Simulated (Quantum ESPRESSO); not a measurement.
# Hf (Im-3m): from the cell to the phonon bands, part 2 of 3

How does Hf (Im-3m) vibrate, and is this structure a minimum?

Quantum ESPRESSO 7.5; DFT PBE, scalar-relativistic, plane waves, PseudoDojo norm-conserving pseudopotentials.

So far. Step 2 (A probe with smearing): No gap opens on this mesh, so smearing is kept; the start stands at -5.1 GPa. Step 4 (Ground state): The cell stands at -0.065 GPa, close enough for phonons. The relaxed cell has a = 3.546 Å (conventional setting).

This is not the structure that Hf takes at ambient pressure and room temperature (hexagonal, No. 194); it is a model or a phase of other conditions.

## (5) Linear response on the mesh

Linear response treats each wavevector in the unit cell, with no supercell; the 4×4×4 mesh fixes the range of the force constants to be had.

File ph.in:

```
phonons
&INPUTPH
  prefix       = 'x'
  outdir       = './tmp'
  fildyn       = 'x.dyn'
  tr2_ph       = 1.0d-18
  alpha_mix(1) = 0.4
  nmix_ph      = 8
  ldisp        = .true.
  nq1          = 4
  nq2          = 4
  nq3          = 4
/
```

Launch:

```console
$ OMP_NUM_THREADS=1 mpirun -n 4 ph.x -nk 4 -in ph.in > ph.out
```

The program printed:

```text
[banners, grids, parts of the stress and lines that vanish by symmetry left out]
[banner, memory and clock lines left out]
Program PHONON v.7.5

     ./tmp/x.save/

     IMPORTANT: XC functional enforced from input :
     Exchange-correlation= PBE
                           (   1   4   3   4   0   0   0)
     Any further DFT definition will be discarded
     Please, verify this is what you really want

     G-vector sticks info

     Reading collected, re-writing distributed wavefunctions in ./tmp/

     Dynamical matrices for ( 4, 4, 4)  uniform grid of q-points
     (   8 q-points):
       N         xq(1)         xq(2)         xq(3)
       1   0.000000000   0.000000000   0.000000000
       2   0.000000000  -0.216506351   0.216506351
       3   0.000000000   0.433012702  -0.433012702
       4  -0.216506351   0.649519053  -0.433012702
[...]
Number and degeneracy of irreps per q-point
       N         xq(1)         xq(2)         xq(3)   N irreps
       1   0.000000000   0.000000000   0.000000000       1
        3
       2   0.000000000  -0.216506351   0.216506351       3
     No degeneracy
       3   0.000000000   0.433012702  -0.433012702       3
     No degeneracy
       4  -0.216506351   0.649519053  -0.433012702       3
     No degeneracy
       5   0.000000000   0.000000000   0.433012702       2
        1   2
       6   0.000000000   0.649519053  -0.216506351       3
     No degeneracy
       7   0.433012702  -0.433012702   0.433012702       1
        3
       8   0.000000000   0.000000000  -0.866025404       1
        3

     Calculation of q =    0.0000000   0.0000000   0.0000000

     phonons

     bravais-lattice index     =            0
     lattice parameter (alat)  =       5.8039  a.u.
     unit-cell volume          =     150.4996 (a.u.)^3
     number of atoms/cell      =            1
     number of atomic types    =            1
     kinetic-energy cut-off    =      64.0000  Ry
     charge density cut-off    =     256.0000  Ry
     convergence threshold     =      1.0E-18
     beta                      =       0.4000
     number of iterations used =            8
     Exchange-correlation= PBE
                           (   1   4   3   4   0   0   0)

     celldm(1)=    5.80389  celldm(2)=    0.00000  celldm(3)=    0.00000
     celldm(4)=    0.00000  celldm(5)=    0.00000  celldm(6)=    0.00000

     crystal axes: (cart. coord. in units of alat)
               a(1) = (  0.5774  0.5774  0.5774 )
               a(2) = ( -0.5774  0.5774  0.5774 )
               a(3) = ( -0.5774 -0.5774  0.5774 )

     reciprocal axes: (cart. coord. in units 2 pi/alat)
               b(1) = (  0.8660  0.0000  0.8660 )
               b(2) = ( -0.8660  0.8660  0.0000 )
               b(3) = (  0.0000 -0.8660  0.8660 )

     Atoms inside the unit cell:

     Cartesian axes

     site n.  atom      mass           positions (alat units)
        1  Hf    178.4900   tau(    1) = (    0.00000    0.00000    0.00000  )

     Computing dynamical matrix for
                    q = (   0.0000000   0.0000000   0.0000000 )

     49 Sym.Ops. (with q -> -q+G )

     G cutoff =  218.4331  (  10425 G-vectors)     FFT grid: ( 30, 30, 30)

     number of k points=   145  Marzari-Vanderbilt smearing, width (Ry)=  0.0200

     PseudoPot. # 1 for Hf read from file:
     ./pseudo/Hf.upf
     Pseudo is Norm-conserving + core correction, Zval = 12.0

     Mode symmetry, O_h (m-3m)  point group:

     Atomic displacements:
     There are    1 irreducible representations

     Representation     1      3 modes -  To be done

     Alpha used in Ewald sum =   2.6000

     Representation #   1 modes #   1   2   3

     Self-consistent Calculation
      iter #   1   av.it.:   6.5
      thresh= 1.000E-02 alpha_mix =  0.400 |ddv_scf|^2 =  2.192E-06
      iter #   2   av.it.:   9.8
      thresh= 1.481E-04 alpha_mix =  0.400 |ddv_scf|^2 =  2.666E-07
      iter #   3   av.it.:  10.4
      thresh= 5.164E-05 alpha_mix =  0.400 |ddv_scf|^2 =  3.827E-09
      iter #   4   av.it.:  11.3
      thresh= 6.186E-06 alpha_mix =  0.400 |ddv_scf|^2 =  2.715E-11
[...]
End of self-consistent calculation

     Convergence has been achieved

     Number of q in the star =    1
     List of q in the star:
[...]
Diagonalizing the dynamical matrix

     q = (    0.000000000   0.000000000   0.000000000 )

 **************************************************************************
     freq (    1) =      -0.009011 [THz] =      -0.300587 [cm-1]
     freq (    2) =      -0.009011 [THz] =      -0.300587 [cm-1]
     freq (    3) =      -0.009011 [THz] =      -0.300587 [cm-1]
 **************************************************************************

     Mode symmetry, O_h (m-3m)  point group:

     freq (   1-   3) =         -0.3  [cm-1]   --> T_1u G_15  G_4- I

     Calculation of q =    0.0000000  -0.2165064   0.2165064
     [... set-up and bands at k+q left out ...]

     Mode symmetry, C_2v (mm2)  point group:

     Atomic displacements:
     There are    3 irreducible representations

     Representation     1      1 modes -  To be done

     Representation     2      1 modes -  To be done

     Representation     3      1 modes -  To be done

     Message from routine init_vloc:
     Interpolation table for Vloc re-allocated

     Alpha used in Ewald sum =   2.6000

     Representation #   1 mode #   1

     Self-consistent Calculation

[...]
[... iterations left out ...]
[...]
End of self-consistent calculation

     Convergence has been achieved

     Representation #   2 mode #   2

     Self-consistent Calculation

[...]
[... iterations left out ...]
[...]
End of self-consistent calculation

     Convergence has been achieved

     Representation #   3 mode #   3

     Self-consistent Calculation

[...]
[... iterations left out ...]
[...]
End of self-consistent calculation

     Convergence has been achieved

     Number of q in the star =   12
     List of q in the star:
[...]
Diagonalizing the dynamical matrix

     q = (    0.000000000  -0.216506351   0.216506351 )

 **************************************************************************
     freq (    1) =      -1.668547 [THz] =     -55.656737 [cm-1]
     freq (    2) =       1.679558 [THz] =      56.024038 [cm-1]
     freq (    3) =       2.735743 [THz] =      91.254566 [cm-1]
 **************************************************************************

     Mode symmetry, C_2v (mm2)  point group:

     freq (   1-   1) =        -55.7  [cm-1]   --> B_1  D_3  S_3
     freq (   2-   2) =         56.0  [cm-1]   --> B_2  D_4  S_4
     freq (   3-   3) =         91.3  [cm-1]   --> A_1  D_1  S_1

     Calculation of q =    0.0000000   0.4330127  -0.4330127
     [... set-up and bands at k+q left out ...]

     Mode symmetry, D_2h (mmm)  point group:

     Atomic displacements:
     There are    3 irreducible representations

[...]
Alpha used in Ewald sum =   2.6000

     Representation #   1 mode #   1

[...]
[... iterations left out ...]
[...]
Convergence has been achieved

[...]
Convergence has been achieved

[...]
Convergence has been achieved

     Number of q in the star =    6
     List of q in the star:
[...]
Diagonalizing the dynamical matrix

     q = (    0.000000000   0.433012702  -0.433012702 )

[...]
freq (    1) =      -2.764492 [THz] =     -92.213541 [cm-1]
     freq (    2) =       2.776591 [THz] =      92.617091 [cm-1]
     freq (    3) =       2.802425 [THz] =      93.478835 [cm-1]
[...]
Mode symmetry, D_2h (mmm)  point group:

     freq (   1-   1) =        -92.2  [cm-1]   --> B_2u
     freq (   2-   2) =         92.6  [cm-1]   --> B_3u
     freq (   3-   3) =         93.5  [cm-1]   --> B_1u

     Calculation of q =   -0.2165064   0.6495191  -0.4330127
     [... set-up and bands at k+q left out ...]

     Mode symmetry, C_s (m)     point group:

     Atomic displacements:
     There are    3 irreducible representations

[...]
Alpha used in Ewald sum =   2.6000

[...]
Convergence has been achieved

[...]
Convergence has been achieved

[...]
Convergence has been achieved

     Number of q in the star =   24
     List of q in the star:
[...]
Diagonalizing the dynamical matrix

     q = (   -0.216506351   0.649519053  -0.433012702 )

[...]
freq (    1) =      -1.625732 [THz] =     -54.228584 [cm-1]
     freq (    2) =       1.449648 [THz] =      48.355045 [cm-1]
     freq (    3) =       3.148646 [THz] =     105.027525 [cm-1]
[...]
Mode symmetry, C_s (m)     point group:

     freq (   1-   1) =        -54.2  [cm-1]   --> A'
     freq (   2-   2) =         48.4  [cm-1]   --> A''
     freq (   3-   3) =        105.0  [cm-1]   --> A'

     Calculation of q =    0.0000000   0.0000000   0.4330127
     [... set-up and bands at k+q left out ...]

     Mode symmetry, C_4v (4mm)  point group:

     Atomic displacements:
     There are    2 irreducible representations

[...]
Alpha used in Ewald sum =   2.6000

[...]
Convergence has been achieved

     Representation #   2 modes #   2   3

[...]
Convergence has been achieved

     Number of q in the star =    6
     List of q in the star:
[...]
Diagonalizing the dynamical matrix

     q = (    0.000000000   0.000000000   0.433012702 )

[...]
freq (    1) =       2.092630 [THz] =      69.802622 [cm-1]
     freq (    2) =       2.707258 [THz] =      90.304423 [cm-1]
     freq (    3) =       2.707258 [THz] =      90.304423 [cm-1]
[...]
Mode symmetry, C_4v (4mm)  point group:

     freq (   1-   1) =         69.8  [cm-1]   --> A_1  G_1 D_1
     freq (   2-   3) =         90.3  [cm-1]   --> E    G_5 D_5

     Calculation of q =    0.0000000   0.6495191  -0.2165064
     [... set-up and bands at k+q left out ...]

     Mode symmetry, C_2v (mm2)  point group:

     Atomic displacements:
     There are    3 irreducible representations

[...]
Alpha used in Ewald sum =   2.6000

[...]
Convergence has been achieved

     Representation #   2 mode #   2

[...]
Convergence has been achieved

     Representation #   3 mode #   3

[...]
Convergence has been achieved

     Number of q in the star =   12
     List of q in the star:
[...]
Diagonalizing the dynamical matrix

     q = (    0.000000000   0.649519053  -0.216506351 )

[...]
freq (    1) =       2.707803 [THz] =      90.322579 [cm-1]
     freq (    2) =       3.388022 [THz] =     113.012245 [cm-1]
     freq (    3) =       3.423600 [THz] =     114.198988 [cm-1]
[...]
Mode symmetry, C_2v (mm2)  point group:

     freq (   1-   1) =         90.3  [cm-1]   --> A_1  D_1  S_1
     freq (   2-   2) =        113.0  [cm-1]   --> B_2  D_4  S_4
     freq (   3-   3) =        114.2  [cm-1]   --> B_1  D_3  S_3

     Calculation of q =    0.4330127  -0.4330127   0.4330127
     [... set-up and bands at k+q left out ...]

     Mode symmetry, T_d (-43m)  point group:

     Atomic displacements:
     There are    1 irreducible representations

     Representation     1      3 modes -  To be done

     Alpha used in Ewald sum =   2.6000

     Representation #   1 modes #   1   2   3

     Self-consistent Calculation

[...]
[... iterations left out ...]
[...]
End of self-consistent calculation

     Convergence has been achieved

     Number of q in the star =    2
     List of q in the star:
[...]
2   0.433012702  -0.433012702  -0.433012702

     Diagonalizing the dynamical matrix

     q = (    0.433012702  -0.433012702   0.433012702 )

[...]
freq (    1) =      -1.880920 [THz] =     -62.740734 [cm-1]
     freq (    2) =      -1.880920 [THz] =     -62.740734 [cm-1]
     freq (    3) =      -1.880920 [THz] =     -62.740734 [cm-1]
[...]
Mode symmetry, T_d (-43m)  point group:

     freq (   1-   3) =        -62.7  [cm-1]   --> T_2  G_15 P_4

     Calculation of q =    0.0000000   0.0000000  -0.8660254
     [... set-up and bands at k+q left out ...]

     Mode symmetry, O_h (m-3m)  point group:

     Atomic displacements:
     There are    1 irreducible representations

     Representation     1      3 modes -  To be done

     Alpha used in Ewald sum =   2.6000

     Representation #   1 modes #   1   2   3

     Self-consistent Calculation

      iter #   1   av.it.:   7.2
      thresh= 1.000E-02 alpha_mix =  0.400 |ddv_scf|^2 =  1.666E-05

      [... iterations left out ...]
      iter #  10   av.it.:  11.1
      thresh= 1.063E-10 alpha_mix =  0.400 |ddv_scf|^2 =  1.002E-21

     End of self-consistent calculation

     Convergence has been achieved

     Number of q in the star =    1
     List of q in the star:
          1   0.000000000   0.000000000  -0.866025404

     Diagonalizing the dynamical matrix

     q = (    0.000000000   0.000000000  -0.866025404 )

 **************************************************************************
     freq (    1) =       3.810465 [THz] =     127.103432 [cm-1]
     freq (    2) =       3.810465 [THz] =     127.103432 [cm-1]
     freq (    3) =       3.810465 [THz] =     127.103432 [cm-1]
 **************************************************************************

     Mode symmetry, O_h (m-3m)  point group:

     freq (   1-   3) =        127.1  [cm-1]   --> T_1u G_15  G_4-


[key lines of the parts left out:]
the Fermi energy is    14.3299 ev
```

Wall time 37 min (4 MPI ranks of Arm Neoverse V2, shared host); 2.5 h of CPU time.

Numbers from this step:

```
largest acoustic frequency at the zone centre before the sum rule  : -0.3 cm⁻¹
lowest mode on the q mesh (acoustic ones at the zone centre apart) : -92.21 cm⁻¹
```

Frequencies (cm⁻¹) at each irreducible wavevector; negative means imaginary. Frequencies by wavevector:

| q (fractions) | star | mode 1 | mode 2 | mode 3 |
| --- | --- | --- | --- | --- |
| 0 0 0 | 1 | -0.3 | -0.3 | -0.3 |
| 0 0 0.25 | 12 | -55.66 | 56.02 | 91.25 |
| 0 0 -0.5 | 6 | -92.21 | 92.62 | 93.48 |
| 0 0.25 -0.5 | 24 | -54.23 | 48.36 | 105 |
| 0.25 0.25 0.25 | 6 | 69.8 | 90.3 | 90.3 |
| 0.25 0.25 -0.5 | 12 | 90.32 | 113 | 114.2 |
| 0.25 -0.25 0.25 | 2 | -62.74 | -62.74 | -62.74 |
| -0.5 -0.5 -0.5 | 1 | 127.1 | 127.1 | 127.1 |

The acoustic modes at Γ come out as far as 0.3 cm⁻¹ from zero, where they should vanish, a small numerical error.

## (6) Fourier transform to real space

The dynamical matrices of the mesh are Fourier-transformed to force constants in real space.

File q2r.in:

```
&INPUT
  fildyn = 'x.dyn'
  zasr   = 'simple'
  flfrc  = 'x.fc'
/
```

Launch:

```console
$ q2r.x < q2r.in > q2r.out
```

The program printed:

```text
[banners, grids, parts of the stress and lines that vanish by symmetry left out]
[banner, memory and clock lines left out]
Program Q2R v.7.5

  reading grid info from file x.dyn0

  reading force constants from file x.dyn1
  Dielectric Tensor not found
  nqs=            1
 q=   0.00000000  0.00000000  0.00000000
  reading force constants from file x.dyn2
  nqs=           12
 q=   0.00000000 -0.21650635  0.21650635
[...]
reading force constants from file x.dyn7
  nqs=            2
[...]
q=   0.43301270 -0.43301270 -0.43301270
  reading force constants from file x.dyn8
  nqs=            1
 q=   0.00000000  0.00000000 -0.86602540

      q-space grid ok, #points =   64

      fft-check success (sum of imaginary terms < 10^-12)
```

Elapsed: 0.48 s, on 1 thread.

## (7) Interpolated phonon bands

From the force constants any wavevector is cheap; points of the mesh come back as solved, but for the sum rule and, in polar crystals, the LO-TO term at Γ; the rest is interpolation.

File matdyn.in:

```
&INPUT
  asr              = 'simple'
  flfrc            = 'x.fc'
  flfrq            = 'x.freq'
  flvec            = 'x.modes'
  q_in_band_form   = .true.
  q_in_cryst_coord = .true.
/
8
  0.0000000   0.0000000   0.0000000  12  ! GAMMA
  0.5000000   0.5000000  -0.5000000  12  ! H
  0.5000000  -0.0000000  -0.5000000  12  ! N
  0.0000000   0.0000000   0.0000000  12  ! GAMMA
  0.7500000   0.2500000  -0.2500000  12  ! P
  0.5000000   0.5000000  -0.5000000   1  ! H
  0.7500000   0.2500000  -0.2500000  12  ! P
  0.5000000  -0.0000000  -0.5000000   1  ! N
```

Launch:

```console
$ matdyn.x -in matdyn.in > matdyn.out
```

The program printed:

```text
[banner, memory and clock lines left out]
Program MATDYN v.7.5

 mass for atomic type   1 not given; uses mass from file x.fc
     Message from routine matdyn:
     Z* not found in file x.fc, TO-LO splitting at q=0 will be absent!
     Message from routine matdyn:
     Z* not found in file x.fc, TO-LO splitting at q=0 will be absent!

Note: The following floating-point exceptions are signalling: IEEE_UNDERFLOW_FLAG
```

Elapsed: 0.47 s, on 1 thread.

This step gave:

```
lowest frequency on the path : -92.21 cm⁻¹
```

Matdyn.x, sum rule simple. Phonon branches along the path, in cm⁻¹:

| point | branch 1 | branch 2 | branch 3 |
| --- | --- | --- | --- |
| Γ | 0 | 0 | 0 |
| H | 127 | 127 | 127 |
| N | -92 | 93 | 94 |
| Γ | 0 | 0 | 0 |
| P | -63 | -63 | -63 |
| H | 127 | 127 | 127 |
| jump to P | -63 | -63 | -63 |
| N | -92 | 93 | 94 |

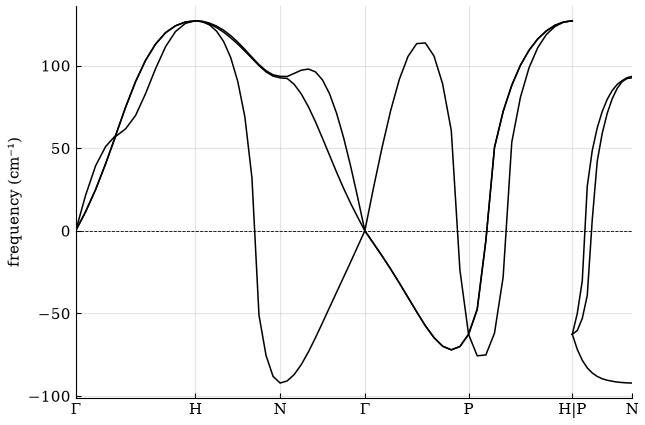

Phonon branches along the path.

Lowest modes at the softest wavevector of the mesh; phase exp(i q.(R + tau)). Modes at q = (0.000, 0.500, 0.500) (negative means imaginary):

| mode | frequency (cm⁻¹) |
| --- | --- |
| 1 | -92.2 |
| 2 | 92.6 |
| 3 | 93.5 |

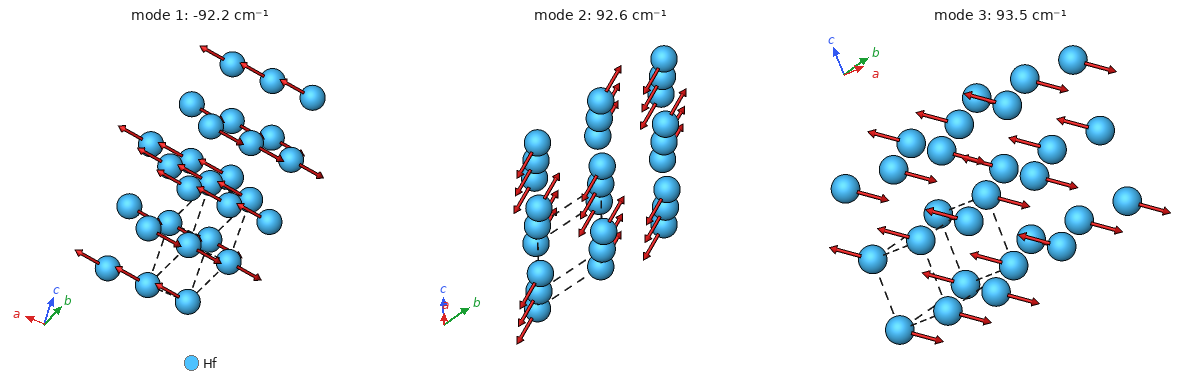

Displacement patterns of modes 1, 2 and 3 at q = (0.000, 0.500, 0.500); arrows are exaggerated. 2×2×2 cells are drawn. The axes are those of the cell as run, not the conventional ones. Some periodic images of atoms are drawn too.

Force constants by pair (phonopy on the run's constants); pairs near half the supercell's span include their periodic images. Pair force constants, by row:

| atom | neighbour | distance (Å) | third of the trace (eV/Å²) | along the pair's line (eV/Å²) |
| --- | --- | --- | --- | --- |
| Hf1 | itself | 0 | 3.293 | – |
| Hf1 | Hf | 3.071 | -0.6908 | -2.117 |
| Hf1 | Hf | 3.546 | 0.6248 | 1.214 |
| Hf1 | Hf | 5.015 | -0.1201 | -0.5155 |
| Hf1 | Hf | 5.881 | 0.0094 | -0.0137 |
| Hf1 | Hf | 6.143 | -0.0073 | 0.0763 |
| Hf1 | Hf | 7.093 | -0.164 | -0.347 |

Mode patterns, pair constants, displacements and means over the zone were worked out by phonopy from the force constants of q2r.x.

The path dips to 92i cm⁻¹.

## (8) Density of states

Sums over the zone need many more wavevectors than were solved, so the interpolation is sampled on a dense mesh.

File matdyn.in:

```
&INPUT
  asr    = 'simple'
  flfrc  = 'x.fc'
  dos    = .true.
  fldos  = 'x.dos'
  nk1    = 18
  nk2    = 18
  nk3    = 18
  deltaE = 0.3
/
```

Launch:

```console
$ matdyn.x -in matdyn.in > matdyn.out
```

The program printed:

```text
[banner, memory and clock lines left out]
Program MATDYN v.7.5

 mass for atomic type   1 not given; uses mass from file x.fc
     Message from routine matdyn:
     Z* not found in file x.fc, TO-LO splitting at q=0 will be absent!

Note: The following floating-point exceptions are signalling: IEEE_UNDERFLOW_FLAG
```

The job ended after 2.7 s (1 thread).

Read from the output:

```yaml
share_of_modes_beyond_3i_cm_minus1_on_the_dense_interpolated_mesh: 0.2433
```

The phonon density of states has structure finer than the step of the table below, so its rows give means over 20 cm⁻¹, whole bins alone (the curve runs from -92.2 to 127 cm⁻¹). Peaks (cm⁻¹: height): -76.6: 0.0153, 99.8: 0.0547.

Tetrahedra. Table of phonon density of states by wavenumber; means over each step:

| wavenumber (cm⁻¹) | phonon density of states (1/cm⁻¹/cell) |
| --- | --- |
| -80 | 0.0112 |
| -60 | 0.0102 |
| -40 | 0.00781 |
| -20 | 0.00539 |
| 0 | 0.00486 |
| 20 | 0.00593 |
| 40 | 0.00893 |
| 60 | 0.0136 |
| 80 | 0.0217 |
| 100 | 0.0455 |

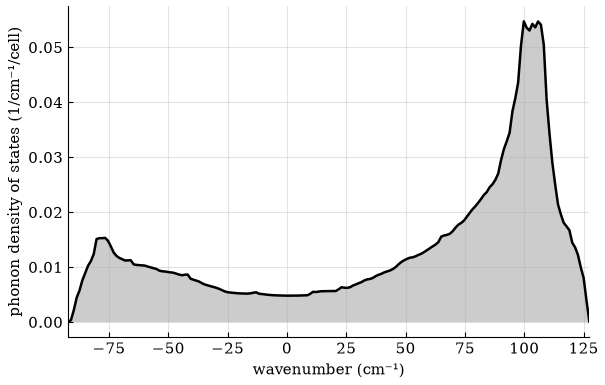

Phonon density of states, plotted against wavenumber.

(Continued in part 3 of 3.)

[Host names and launcher messages were left out of these logs when they were recorded.]

[Logs are printed without paths, hosts, clocks, repeated set-up lines and the standing remarks that a program may print on its own settings, such as how far it seeks lower states.]

[Hosts, paths, dates, database ids (printed as entryN), source tags and the programs' standing remarks are cut or masked in the printed files.]
